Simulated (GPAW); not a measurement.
# Cost against accuracy in the optics of AlN, part 2 of 2

How far do the settings move the optical read-outs of AlN?

GPAW 26.7.0; DFT, LDA, plane-wave PAW (GPAW data sets), scalar-relativistic, RPA, optical limit.

So far, electronic dielectric constant ε∞, mean over x, y and z (by symmetry where fewer were run): step 4 (dielectric function, RPA) 4.48.

### Step 8. Scissors of 1.6 eV

File df.py:

```python
from gpaw.response.df import DielectricFunction

df = DielectricFunction('full.gpw', frequencies={'type': 'nonlinear', 'domega0': 0.03, 'omega2': 8},
                        ecut=50,
                        eta=0.15,
                        nbands=22,
                        eshift=1.6,
                        txt='df.txt')
for direction in ['x']:
    df.get_dielectric_function(xc='RPA', direction=direction, filename=f'df_{direction}.csv')
```

Command:

```sh
OMP_NUM_THREADS=1 python df.py
```

Numbers of over 12 decimals in the logs are rounded to 6 here.

The log of the run:

```text
Using integrator: PointIntegrator
NonLinearFrequencyDescriptor(from 0.000 to 62.602 eV, 493 points)
Nonperiodic BCs:  [False False False]
Using integrator: PointIntegrator
NonLinearFrequencyDescriptor(from 0.000 to 62.602 eV, 493 points)
Nonperiodic BCs:  [False False False]

Calculating chi0 body with:
    Ground state adapter containing:
    Number of spins: 1
    Number of kpoints: 2744
    Number of irreducible kpoints: 104
    Number of completely occupied states: 4
    Number of partially occupied states: 4

    Linear response parametrization:
    q_c: [0.0, 0.0, 0.0]
[...]
Calculating chi0 optical extensions with:
    Ground state adapter containing:
    Number of spins: 1
    Number of kpoints: 2744
    Number of irreducible kpoints: 104
    Number of completely occupied states: 4
    Number of partially occupied states: 4

    Linear response parametrization:
    Number of frequency points: 493
    Planewave cutoff: 50.0
    Number of bands: 22
    Number of planewaves: 15
    Broadening (eta): 0.15
Integrating chi0 head and wings.

Symmetries of q_c:
    Direct symmetries (Uq -> q): 24
    Indirect symmetries (TUq -> q): 24
In total 48 allowed symmetries.

104 groups of equivalent kpoints. 96.209913% reduction.

Integral kind: spectral function wings
```

The job ended after 3.6 s (1 thread of Arm Neoverse V1, shared host; peak memory 0.2 GiB).

Numbers from this step:

| Property | Result |
| --- | --- |
| electronic dielectric constant ε∞, mean over x, y and z (by symmetry where fewer were run) | 3.951 |
| main peak of Im epsilon, first axis | 8.872 eV |

The Im ε has structure finer than the step of the table below, so its rows give means over 1 eV, whole bins alone (the curve runs from 0 to 14.0 eV). Peaks (eV: height): base run 7.3: 7.61, 10.9: 4.79, 12.5: 4.78; scissors of 1.6 eV 8.9: 7.60, 12.5: 4.79.

The runs together. Im ε against photon energy; means over each step:

```tsv
photon energy (eV)	base run	scissors of 1.6 eV
1	0.0171	0.00917
2	0.0398	0.0199
3	0.0825	0.0349
4	0.316	0.0603
5	1.71	0.125
6	3.99	0.683
7	6.44	2.63
8	6.24	4.90
9	3.18	6.99
10	4.21	4.67
11	4.32	3.78
12	4.19	4.14
13	4.24	4.25
```

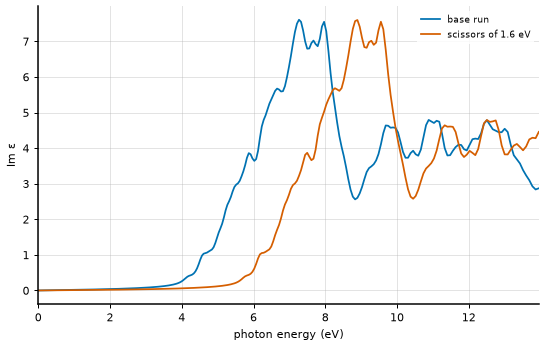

Im ε against photon energy.

ε∞ goes from 4.48 to 3.95 and the main peak goes from 7.27 to 8.87 eV, at about the same cost with the bands' step included (this step alone took 3.6 s, against 3.6 s).

### Step 9. Scissors of 2 eV

df.py: that of step 8 with these lines changed.

```diff
@@ -6,3 +6,3 @@
                         nbands=22,
-                        eshift=1.6,
+                        eshift=2.0,
                         txt='df.txt')
```

Command:

```sh
OMP_NUM_THREADS=1 python df.py
```

The log of the run:

```text
Using integrator: PointIntegrator
NonLinearFrequencyDescriptor(from 0.000 to 62.602 eV, 493 points)
Nonperiodic BCs:  [False False False]
Using integrator: PointIntegrator
NonLinearFrequencyDescriptor(from 0.000 to 62.602 eV, 493 points)
Nonperiodic BCs:  [False False False]

Calculating chi0 body with:
    Ground state adapter containing:
    Number of spins: 1
    Number of kpoints: 2744
    Number of irreducible kpoints: 104
    Number of completely occupied states: 4
    Number of partially occupied states: 4

    Linear response parametrization:
    q_c: [0.0, 0.0, 0.0]
[...]
Calculating chi0 optical extensions with:
    Ground state adapter containing:
    Number of spins: 1
    Number of kpoints: 2744
    Number of irreducible kpoints: 104
    Number of completely occupied states: 4
    Number of partially occupied states: 4

    Linear response parametrization:
    Number of frequency points: 493
    Planewave cutoff: 50.0
    Number of bands: 22
    Number of planewaves: 15
    Broadening (eta): 0.15
Integrating chi0 head and wings.

Symmetries of q_c:
    Direct symmetries (Uq -> q): 24
    Indirect symmetries (TUq -> q): 24
In total 48 allowed symmetries.

104 groups of equivalent kpoints. 96.209913% reduction.

Integral kind: spectral function wings
```

Elapsed: 3.6 s, on 1 thread; peak memory 0.2 GiB.

Read-outs, printed or worked out from the files:

```
electronic dielectric constant ε∞, mean over x, y and z (by symmetry where fewer were run) : 3.845
main peak of Im epsilon, first axis                                                        : 9.273 eV
```

The Im ε has structure finer than the step of the table below, so its rows give means over 1 eV, whole bins alone (the curve runs from 0 to 14.0 eV). Peaks (eV: height): base run 7.3: 7.61, 10.9: 4.79, 12.5: 4.78; scissors of 2 eV 9.3: 7.60, 12.9: 4.79.

The runs together. Table of Im ε by photon energy; means over each step:

```tsv
photon energy (eV)	base run	scissors of 2 eV
1	0.0171	0.00802
2	0.0398	0.0173
3	0.0825	0.0297
4	0.316	0.0494
5	1.71	0.0900
6	3.99	0.322
7	6.44	1.71
8	6.24	4.00
9	3.18	6.45
10	4.21	6.26
11	4.32	3.20
12	4.19	4.24
13	4.24	4.34
```

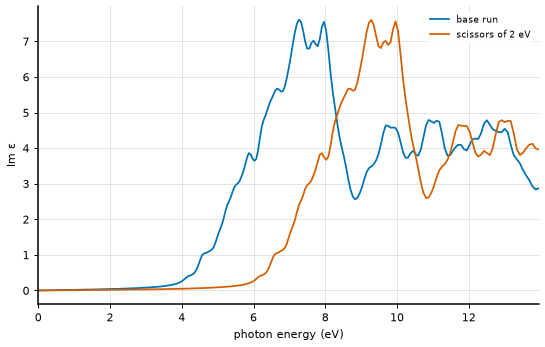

Im ε, plotted against photon energy.

ε∞ goes from 4.48 to 3.84 and the main peak goes from 7.27 to 9.27 eV, at about the same cost with the bands' step included (this step alone took 3.6 s, against 3.6 s).

### Step 10. Cost and result

Times include the step that made the bands; memory is that of the last step alone.

Times are for 1 thread of Arm Neoverse V1, shared host. The runs compared:

```tsv
no.	run	electronic dielectric constant ε∞, mean over x, y and z (by symmetry where fewer were run)	main peak of Im epsilon, first axis (eV)	time	memory (GiB)
1	dielectric function, RPA	4.483	7.275	23 s	0.2
2	scissors of 0.4 eV	4.331	7.674	23 s	0.2
3	scissors of 0.8 eV	4.193	8.072	23 s	0.2
4	scissors of 1.2 eV	4.067	8.476	23 s	0.2
5	scissors of 1.6 eV	3.951	8.872	23 s	0.2
6	scissors of 2 eV	3.845	9.273	23 s	0.2
```

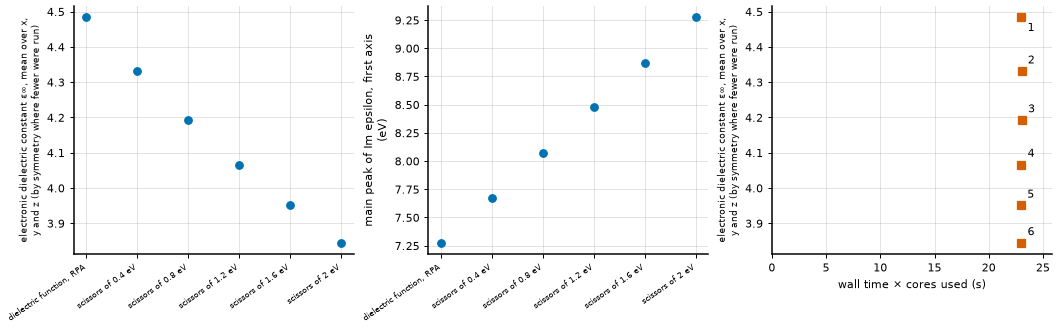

The series as plots; the last panel sets the first result against cost, with the runs numbered as in the table.

### Step 11. What came out

| Quantity | Value |
| --- | --- |
| electronic dielectric constant ε∞, mean over x, y and z (by symmetry where fewer were run) (RPA) | 4.48 |
| main peak of Im epsilon, first axis | 7.27 eV |

**Reading.** ε∞ moves most in “scissors of 2 eV” (-14 %), “scissors of 1.6 eV” (-12 %) and “scissors of 1.2 eV” (-9 %). On the mesh the gap is 3.21 eV and the least direct gap 4.17 eV, so on this mesh the band edges lie at different points. Across the runs of step 10 the electronic dielectric constant ε∞, mean over x, y and z (by symmetry where fewer were run) runs from 3.84 (scissors of 2 eV) to 4.48 (dielectric function, RPA). Excitons and phonon-assisted transitions are missing; LDA gaps are as a rule too small, which pulls the onset down and ε∞ up. The sum runs over mesh points, so small or evenly spaced maxima can still be ripples of the mesh.

[Machine, clock and banner lines and Python warnings are left out of the logs.]

[Logs are printed without paths, hosts, clocks, repeated set-up lines and the standing remarks that a program may print on its own settings, such as how far it seeks lower states.]

[Hosts, paths, dates, database ids (printed as entryN), source tags and the programs' standing remarks are cut or masked in the printed files.]
